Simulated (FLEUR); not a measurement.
# Magnetic state of RbNiCl3 from several starts, part 2 of 2

Wanted: the moments of RbNiCl3 and the energy of each order that was tried.

FLEUR MaX-R8.1; PBE with U = 6 eV on Ni d; all-electron FLAPW, Dirac cores, scalar-relativistic bands.

So far. Step 2 (Start 1: ferro ++): After 26 cycles the largest moment stands at 1.67 μB.

## 3. Order 2, typed as antiferro +-

Another pattern of signs weighs the neighbour shells otherwise.

inp.xml

```
<?xml version="1.0" encoding="UTF-8" standalone="no"?>
<fleurInput fleurInputVersion="0.39">
   <comment>
      RbNiCl3
   </comment>
   <calculationSetup>
      <cutoffs Kmax="4.31" Gmax="12.9" GmaxXC="12.9" numbands="0"/>
      <scfLoop itmax="120" minDistance="0.0001" maxIterBroyd="15" imix="Anderson" alpha="0.05" precondParam="0.0" spinf="2.0" sdNocoIR="T"/>
      <coreElectrons ctail="T" frcor="F" kcrel="0" coretail_lmax="0"/>
      <xcFunctional name="pbe" relativisticCorrections="F"/>
      <magnetism jspins="2"/>
      <soc l_soc="F" theta="0.0" phi="0.0" spav="F"/>
      <expertModes spex="0" secvar="F"/>
      <geometryOptimization l_f="F" forcealpha="1.0" forcemix="BFGS" epsdisp="0.00001" epsforce="0.00001"/>
      <ldaU l_linMix="F" mixParam="0.05" spinf="1.0"/>
   </calculationSetup>
   <cell>
      <bzIntegration valenceElectrons="96.0" mode="hist" fermiSmearingEnergy="0.00183747">
         <kPointListSelection listName="default-1"/>
         <xi:include xmlns:xi="http://www.w3.org/2001/XInclude" href="kpts.xml"> </xi:include>
      </bzIntegration>
      <xi:include xmlns:xi="http://www.w3.org/2001/XInclude" href="sym.xml"> </xi:include>
      <bulkLattice scale="1.0">
         <bravaisMatrix>
            <row-1>   13.1430451965741018     0.0000000000000000     0.0000000000000000</row-1>
            <row-2>   -6.5715225982964993    11.3822110233162253     0.0000000000000000</row-2>
            <row-3>    0.0000000000000000     0.0000000000000000    11.1607224918875989</row-3>
         </bravaisMatrix>
      </bulkLattice>
   </cell>
   <atomSpecies>
      <species name="Rubidium (Rb)" element="Rb" atomicNumber="37">
         <mtSphere radius="2.8" gridPoints="925" logIncrement="0.014"/>
         <atomicCutoffs lmax="10" lnonsphr="8"/>
         <electronConfig flipSpins="F">
            <coreConfig>(1s1/2) (2s1/2) (2p1/2) (2p3/2) (3s1/2) (3p1/2) (3p3/2) (3d3/2) (3d5/2)</coreConfig>
            <valenceConfig>(4s1/2) (4p1/2) (4p3/2) (5s1/2)</valenceConfig>
            <stateOccupation state="(5s1/2)" spinUp="0.500000" spinDown="0.500000"/>
         </electronConfig>
         <energyParameters s="5" p="5" d="4" f="4"/>
         <lo type="SCLO" l="0" n="4" eDeriv="0"/>
         <lo type="SCLO" l="1" n="4" eDeriv="0"/>
      </species>
      <species name="Nickel (Ni2.001" element="Ni" atomicNumber="28">
         <mtSphere radius="2.67" gridPoints="883" logIncrement="0.014"/>
         <atomicCutoffs lmax="10" lnonsphr="8"/>
         <electronConfig flipSpins="F">
            <coreConfig>(1s1/2) (2s1/2) (2p1/2) (2p3/2)</coreConfig>
            <valenceConfig>(3s1/2) (3p1/2) (3p3/2) (4s1/2) (3d3/2) (3d5/2)</valenceConfig>
            <stateOccupation state="(3d3/2)" spinUp="2.0" spinDown="1.2"/>
            <stateOccupation state="(3d5/2)" spinUp="3.0" spinDown="1.8"/>
         </electronConfig>
         <energyParameters s="4" p="4" d="3" f="4"/>
         <ldaU l="2" U="6.0" J="0.0" l_amf="F"/>
         <lo type="SCLO" l="0" n="3" eDeriv="0"/>
         <lo type="SCLO" l="1" n="3" eDeriv="0"/>
      </species>
      <species name="Nickel (Ni-2.001" element="Ni" atomicNumber="28">
         <mtSphere radius="2.67" gridPoints="883" logIncrement="0.014"/>
         <atomicCutoffs lmax="10" lnonsphr="8"/>
         <electronConfig flipSpins="F">
            <coreConfig>(1s1/2) (2s1/2) (2p1/2) (2p3/2)</coreConfig>
            <valenceConfig>(3s1/2) (3p1/2) (3p3/2) (4s1/2) (3d3/2) (3d5/2)</valenceConfig>
            <stateOccupation state="(3d3/2)" spinUp="1.2" spinDown="2.0"/>
            <stateOccupation state="(3d5/2)" spinUp="1.8" spinDown="3.0"/>
         </electronConfig>
         <energyParameters s="4" p="4" d="3" f="4"/>
         <ldaU l="2" U="6.0" J="0.0" l_amf="F"/>
         <lo type="SCLO" l="0" n="3" eDeriv="0"/>
         <lo type="SCLO" l="1" n="3" eDeriv="0"/>
      </species>
      <species name="Chlorine (Cl)" element="Cl" atomicNumber="17">
         <mtSphere radius="1.74" gridPoints="575" logIncrement="0.02"/>
         <atomicCutoffs lmax="6" lnonsphr="4"/>
         <electronConfig flipSpins="F">
            <coreConfig>(1s1/2) (2s1/2) (2p1/2) (2p3/2)</coreConfig>
            <valenceConfig>(3s1/2) (3p1/2) (3p3/2)</valenceConfig>
            <stateOccupation state="(3p1/2)" spinUp="0.833333" spinDown="0.833333"/>
            <stateOccupation state="(3p3/2)" spinUp="1.666667" spinDown="1.666667"/>
         </electronConfig>
         <energyParameters s="3" p="3" d="3" f="4"/>
      </species>
   </atomSpecies>
   <atomGroups>
      <atomGroup species="Rubidium (Rb)">
         <relPos label="                   1">1.000/3.000 -1.000/3.000 -1.000/4.000</relPos>
         <relPos label="                   2">-1.000/3.000 1.000/3.000 1.000/4.000</relPos>
         <force calculate="T" relaxXYZ="TTT"/>
      </atomGroup>
      <atomGroup species="Nickel (Ni2.001">
         <relPos label="                   3">.0000000000 .0000000000 .0000000000</relPos>
         <force calculate="T" relaxXYZ="TTT"/>
      </atomGroup>
      <atomGroup species="Nickel (Ni-2.001">
         <relPos label="                   4">.0000000000 .0000000000 1.000/2.000</relPos>
         <force calculate="T" relaxXYZ="TTT"/>
      </atomGroup>
      <atomGroup species="Chlorine (Cl)">
         <relPos label="                   5">.1566000000 -.1566000000 1.000/4.000</relPos>
         <relPos label="                   6">.3132000000 .1566000000 -1.000/4.000</relPos>
         <relPos label="                   7">.1566000000 .3132000000 1.000/4.000</relPos>
         <relPos label="                   8">-.1566000000 .1566000000 -1.000/4.000</relPos>
         <relPos label="                   9">-.3132000000 -.1566000000 1.000/4.000</relPos>
         <relPos label="                  10">-.1566000000 -.3132000000 -1.000/4.000</relPos>
         <force calculate="T" relaxXYZ="TTT"/>
      </atomGroup>
   </atomGroups>
   <output dos="F" band="F" slice="F">
      <bandDOS minEnergy="-.5*Htr" maxEnergy="0.5*Htr" sigma="0.015" storeEVData="T"/>
      <plotting iplot="0" polar="F">
         <plot TwoD="T" vec1="  1.0  0.0  0.0" vec2="  0.0  1.0  0.0" vec3="  0.0  0.0  1.0" zero="  0.0  0.0  0.0" file="plot"/>
      </plotting>
      <moessbauerParams electricFieldGradient="F" isomerShift="F" coreHyperfine="F" valenceHyperfine="F"/>
   </output>
</fleurInput>
```

crystal.txt

```
RbNiCl3
&input film=F cartesian=F /
6.95499999999  0.00000000000  0.00000000000
-3.47750000000  6.02320668331  0.00000000000
0.00000000000  0.00000000000  5.90600000000
1.8897261246
1.0 1.0 1.0

10
37 0.33333333333  0.66666666667  0.75000000000
37 0.66666666667  0.33333333333  0.25000000000
28 0.00000000000  0.00000000000  0.00000000000 : 2.001
28 0.00000000000  0.00000000000  0.50000000000 : -2.001
17 0.15660000000  0.84340000000  0.25000000000
17 0.31320000000  0.15660000000  0.75000000000
17 0.15660000000  0.31320000000  0.25000000000
17 0.84340000000  0.15660000000  0.75000000000
17 0.68680000000  0.84340000000  0.25000000000
17 0.84340000000  0.68680000000  0.75000000000

&kpt div1=4 div2=4 div3=4 gamma=T /
```

Run with:

```
$ OMP_NUM_THREADS=1 inpgen -f crystal.txt > inpgen.log  # inp.xml is then edited as shown
$ OMP_NUM_THREADS=1 mpirun -n 4 fleur_MPI > fleur.log
```

The log of the run:

```text
[banner, memory and clock lines left out]
Welcome to FLEUR        (www.flapw.de)
      MaX-Release 8.1          (www.max-centre.eu)

 ========== k-point set info ==========
 Selected k-point list: default-1
 k-point list type: mesh
 0 x 0 x 0
 Number of k points: 16

 ------------Calculation Setup---------------------------
 Number of PE/node        :            4
 Number of OMP-threads    :            1
 k-points in parallel     :            4
 pe's per k-point         :            1
 No of k-point loops      :            4
 Eigenvalue solver        :       lapack
 Number of basis functions:         2338
 Approximate size of matrices (H+S) per k-point:         0.081 GB
 no density matrix found ... skipping LDA+U
 Reset of history
 Iteration:     1   Distance:      13.08469316 me/bohr^3
 Iteration:     2   Distance:      12.75566995 me/bohr^3
 Iteration:     3   Distance:      12.22544536 me/bohr^3
 Iteration:     4   Distance:      11.26329008 me/bohr^3
 Iteration:     5   Distance:       3.17902964 me/bohr^3
 Iteration:     6   Distance:       2.53903903 me/bohr^3
 Iteration:     7   Distance:       0.65359697 me/bohr^3
 Iteration:     8   Distance:       0.76349768 me/bohr^3
 Iteration:     9   Distance:       0.55089485 me/bohr^3
 Iteration:    10   Distance:       0.26528370 me/bohr^3
 Iteration:    11   Distance:       0.09631449 me/bohr^3
 Iteration:    12   Distance:       0.04717751 me/bohr^3
 Iteration:    13   Distance:       0.01749968 me/bohr^3
 Iteration:    14   Distance:       0.01921148 me/bohr^3
 Iteration:    15   Distance:       0.02029156 me/bohr^3
 Iteration:    16   Distance:       0.01431426 me/bohr^3
 Iteration:    17   Distance:       0.01135216 me/bohr^3
 Iteration:    18   Distance:       0.00701863 me/bohr^3
 Iteration:    19   Distance:       0.00263259 me/bohr^3
 Iteration:    20   Distance:       0.00086672 me/bohr^3
 Iteration:    21   Distance:       0.00086613 me/bohr^3
 Iteration:    22   Distance:       0.00068634 me/bohr^3
 Iteration:    23   Distance:       0.00050978 me/bohr^3
 Iteration:    24   Distance:       0.00028022 me/bohr^3
 Iteration:    25   Distance:       0.00041633 me/bohr^3
 Iteration:    26   Distance:       0.00028447 me/bohr^3
 Iteration:    27   Distance:       0.00001987 me/bohr^3

 ********************************************************************
 Run finished successfully
 Stop message:
   all done
 ********************************************************************

--- out.xml (last complete iteration) ---
<iteration numberForCurrentRun="   27" overallNumber="   27">
         [... left out ...]
         <bandgap value="3.2933483465" units="eV"/>
         <sumValenceSingleParticleEnergies value="-53.4231370575" units="Htr"/>
         <FermiEnergy value="0.0735689521" units="Htr"/>
         <valenceDensity>
            <mtCharges spin="1">
               <mtCharge atomType="1" total="3.8094275" s="0.9888506" p="2.8020607" d="0.0157068" f="0.0022804"/>
               <mtCharge atomType="2" total="9.6953091" s="1.2478928" p="3.3216079" d="5.0470424" f="0.0563246"/>
               <mtCharge atomType="3" total="8.0270224" s="1.2409020" p="3.3177305" d="3.3898791" f="0.0565828"/>
               <mtCharge atomType="4" total="2.0568590" s="0.6659728" p="1.3859366" d="0.0045373" f="0.0003507"/>
            </mtCharges>
            <mtCharges spin="2">
               <mtCharge atomType="1" total="3.8094276" s="0.9888506" p="2.8020608" d="0.0157068" f="0.0022804"/>
               <mtCharge atomType="2" total="8.0270228" s="1.2409021" p="3.3177309" d="3.3898790" f="0.0565828"/>
               <mtCharge atomType="3" total="9.6953099" s="1.2478929" p="3.3216080" d="5.0470426" f="0.0563248"/>
               <mtCharge atomType="4" total="2.0568589" s="0.6659727" p="1.3859364" d="0.0045373" f="0.0003507"/>
            </mtCharges>
            <spinDependentCharge spin="1" total="48.0000000" interstitial="10.3176594" mtSpheres="37.6823406"/>
            <spinDependentCharge spin="2" total="48.0000000" interstitial="10.3176589" mtSpheres="37.6823411"/>
            <totalCharge value="96.0000000000"/>
         </valenceDensity>
         [... left out ...]
         <magneticMomentsInMTSpheres units="muBohr">
            <globalMagMoment atomType="1" vec="0.00000   0.00000   0.00000"/>
            <localMagMoment atomType="1" vec="0.00000   0.00000   0.00000"/>
            <globalMagMoment atomType="2" vec="0.00000   0.00000   1.66829"/>
            <localMagMoment atomType="2" vec="0.00000   0.00000   1.66829"/>
            <globalMagMoment atomType="3" vec="0.00000   0.00000  -1.66829"/>
            <localMagMoment atomType="3" vec="0.00000   0.00000  -1.66829"/>
            <globalMagMoment atomType="4" vec="0.00000   0.00000   0.00000"/>
            <localMagMoment atomType="4" vec="0.00000   0.00000   0.00000"/>
         </magneticMomentsInMTSpheres>
         [... left out ...]
         <totalEnergy value="   -11773.9755620123" units="Htr">
            <sumOfEigenvalues value="    -6813.0159169121">
               <coreElectrons value="-6759.5927798546"/>
               <valenceElectrons value="-53.4231370575"/>
            </sumOfEigenvalues>
            <densityCoulombPotentialIntegral value="-18170.9572092280"/>
            <densityEffectivePotentialIntegral value="-18817.8662907222"/>
            <chargeDenXCDenIntegral value="-498.3023219719"/>
            <FockExchangeEnergyValence value="0.0000000000"/>
            <FockExchangeEnergyCore value="0.0000000000"/>
         [... left out ...]
            <dftUCorrection value="-1.7863773889"/>
            <tkbTimesEntropy value="0.0000000000"/>
            <freeEnergy value="-11773.9755620123"/>
            <extrapolationTo0K value="-11773.9755620123"/>
         </totalEnergy>
         [... left out ...]
         <ldaUDensityMatrixConvergence>
            <distance spin="1" distance="0.000001"/>
            <distance spin="2" distance="0.000001"/>
         </ldaUDensityMatrixConvergence>
         <densityConvergence units="me/bohr^3">
            <chargeDensity spin="1" distance="0.0000127394"/>
            <chargeDensity spin="2" distance="0.0000128451"/>
            <overallChargeDensity distance="0.0000198700"/>
            <spinDensity distance="0.0000161171"/>
         </densityConvergence>
      </iteration>
```

Wall time 19 min (4 MPI ranks of Arm Neoverse V1, shared host); peak memory 1.1 GiB; 77 min of CPU time.

Spin moment in the muffin-tin sphere by atom:

```tsv
atom	spin moment in the muffin-tin sphere (μB)
Rb1	0.00
Rb2	0.00
Ni3	1.67
Ni4	-1.67
Cl5	0.00
Cl6	0.00
Cl7	0.00
Cl8	0.00
Cl9	0.00
Cl10	0.00
```

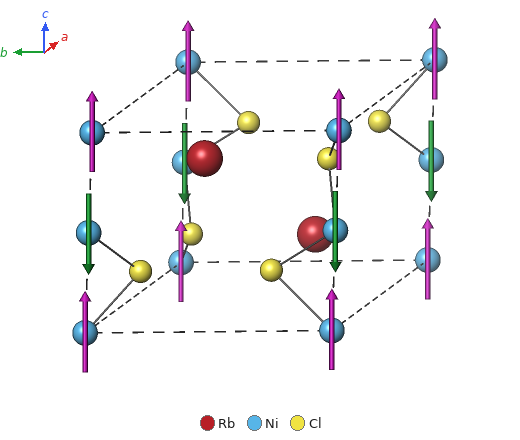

Spin moment in the muffin-tin sphere as arrows, the longest 1.67 μB. Up and down stand for the sign. Arrows give size and sign along the axis of quantisation, drawn up and down the page. The two directions have two colours. Bonds to atoms that aren't drawn are left out. Some periodic images of atoms are drawn too.

Read from the output:

```yaml
free_energy: -320386.1967 eV
program_s_band_gap_on_this_mesh_in_a_metal_only_a_level_spacing: 3.293 eV
magnetization: 0 μB
final_state: antiferromagnetic
```

It lies 2.95 meV a seeded atom under the first start, and its largest moment is 1.67 μB against 1.67 μB.

## 4. Order 3, typed as no spin polarisation

A spinless run shows what the cell costs with no moments; under a U that can hold a penalty on part-filled orbitals beside the lost exchange.

inp.xml: that of step 3 with these lines changed.

```diff
@@ -10,3 +10,3 @@
       <xcFunctional name="pbe" relativisticCorrections="F"/>
-      <magnetism jspins="2"/>
+      <magnetism jspins="1"/>
       <soc l_soc="F" theta="0.0" phi="0.0" spav="F"/>
@@ -43,3 +43,3 @@
       </species>
-      <species name="Nickel (Ni2.001" element="Ni" atomicNumber="28">
+      <species name="Nickel (Ni)" element="Ni" atomicNumber="28">
          <mtSphere radius="2.67" gridPoints="883" logIncrement="0.014"/>
@@ -49,18 +49,4 @@
             <valenceConfig>(3s1/2) (3p1/2) (3p3/2) (4s1/2) (3d3/2) (3d5/2)</valenceConfig>
-            <stateOccupation state="(3d3/2)" spinUp="2.0" spinDown="1.2"/>
-            <stateOccupation state="(3d5/2)" spinUp="3.0" spinDown="1.8"/>
-         </electronConfig>
-         <energyParameters s="4" p="4" d="3" f="4"/>
-         <ldaU l="2" U="6.0" J="0.0" l_amf="F"/>
-         <lo type="SCLO" l="0" n="3" eDeriv="0"/>
-         <lo type="SCLO" l="1" n="3" eDeriv="0"/>
-      </species>
-      <species name="Nickel (Ni-2.001" element="Ni" atomicNumber="28">
-         <mtSphere radius="2.67" gridPoints="883" logIncrement="0.014"/>
-         <atomicCutoffs lmax="10" lnonsphr="8"/>
-         <electronConfig flipSpins="F">
-            <coreConfig>(1s1/2) (2s1/2) (2p1/2) (2p3/2)</coreConfig>
-            <valenceConfig>(3s1/2) (3p1/2) (3p3/2) (4s1/2) (3d3/2) (3d5/2)</valenceConfig>
-            <stateOccupation state="(3d3/2)" spinUp="1.2" spinDown="2.0"/>
-            <stateOccupation state="(3d5/2)" spinUp="1.8" spinDown="3.0"/>
+            <stateOccupation state="(3d3/2)" spinUp="1.600000" spinDown="1.600000"/>
+            <stateOccupation state="(3d5/2)" spinUp="2.400000" spinDown="2.400000"/>
          </electronConfig>
@@ -89,7 +75,4 @@
       </atomGroup>
-      <atomGroup species="Nickel (Ni2.001">
+      <atomGroup species="Nickel (Ni)">
          <relPos label="                   3">.0000000000 .0000000000 .0000000000</relPos>
-         <force calculate="T" relaxXYZ="TTT"/>
-      </atomGroup>
-      <atomGroup species="Nickel (Ni-2.001">
          <relPos label="                   4">.0000000000 .0000000000 1.000/2.000</relPos>
```

crystal.txt: that of step 3 with these lines changed.

```diff
@@ -11,4 +11,4 @@
 37 0.66666666667  0.33333333333  0.25000000000
-28 0.00000000000  0.00000000000  0.00000000000 : 2.001
-28 0.00000000000  0.00000000000  0.50000000000 : -2.001
+28 0.00000000000  0.00000000000  0.00000000000
+28 0.00000000000  0.00000000000  0.50000000000
 17 0.15660000000  0.84340000000  0.25000000000
```

The log of the run:

```text
[banner, memory and clock lines left out]
Welcome to FLEUR        (www.flapw.de)
      MaX-Release 8.1          (www.max-centre.eu)

 ========== k-point set info ==========
 Selected k-point list: default-1
 k-point list type: mesh
 4 x 4 x 4
 Number of k points: 12

 [... set-up left out ...]
 no density matrix found ... skipping LDA+U
 Reset of history
 Iteration:     1   Distance:      12.86075373 me/bohr^3
 Iteration:     2   Distance:      13.97540482 me/bohr^3
 Iteration:     3   Distance:      10.40659393 me/bohr^3
 Iteration:     4   Distance:       9.08888278 me/bohr^3
[...]
<sumOfEigenvalues value="    -6809.8557176891">
               <coreElectrons value="-6759.0014047519"/>
               <valenceElectrons value="-50.8543129372"/>
            </sumOfEigenvalues>
         [... left out ...]
            <freeEnergy value="-11773.8063300852"/>
            <extrapolationTo0K value="-11773.8043239724"/>
         </totalEnergy>
         [... left out ...]
         <ldaUDensityMatrixConvergence>
            <distance spin="1" distance="0.000008"/>
         </ldaUDensityMatrixConvergence>
         <densityConvergence units="me/bohr^3">
            <chargeDensity spin="1" distance="0.0000633267"/>
         </densityConvergence>
      </iteration>
```

Run time: 6.2 min. Hardware: 4 MPI ranks; peak memory 0.95 GiB; 25 min of CPU time.

Read from the output:

```
free energy                                                       : -320381.5916 eV
program's band gap on this mesh (in a metal only a level spacing) : 0.04016 eV
final state                                                       : non-magnetic (no spin polarisation)
```

It lies 2300 meV a seeded atom over the first start.

## 5. Energies of the orders

Free energies are divided by the number of seeded atoms.

Orders:

```tsv
start	final state	typed order kept	energy over the lowest (meV a seeded atom)	largest sphere moment (μB)	net moment (μB a primitive cell)	mesh matched	CPU time (s)
ferro ++	ferromagnetic	yes	2.953	1.67	4	yes	3339
antiferro +-	antiferromagnetic	yes	0	1.668	0	yes	4624
no spin polarisation	non-magnetic	-	2303	0	0	yes	1495
```

## 6. Results

```
lowest state found                                                       : antiferromagnetic (typed antiferro +-)
largest site spin moment                                                 : 1.67 μB
next finished state                                                      : ferromagnetic, 2.95 meV a seeded atom higher
spinless run over the lowest (under a U no clean measure of the moments) : 2303 meV a seeded atom
```

In words: The lowest state found is antiferromagnetic, reached from the start antiferro +-, with moments up to 1.67 μB. The two lowest states lie so close that the mesh, the functional or spin–orbit coupling could swap them. Under a U a spinless run can be left with part-filled orbitals, which the U penalises, or fall into a low-spin state, so its energy is no clean measure of what the moments gain. Only 3 starts were tried; other patterns of signs, canted and longer-period orders were not.

[Logs and program files are shortened in this print: banners, set-up blocks, solver, clock and traceback lines can be left out without a mark of their own.]

[Logs are printed without paths, hosts, clocks, repeated set-up lines and the standing remarks that a program may print on its own settings, such as how far it seeks lower states.]

[Hosts, paths, dates, database ids (printed as entryN), source tags and the programs' standing remarks are cut or masked in the printed files.]

[Where a cell is said to come from a database of computed structures, the database is the Materials Project.]
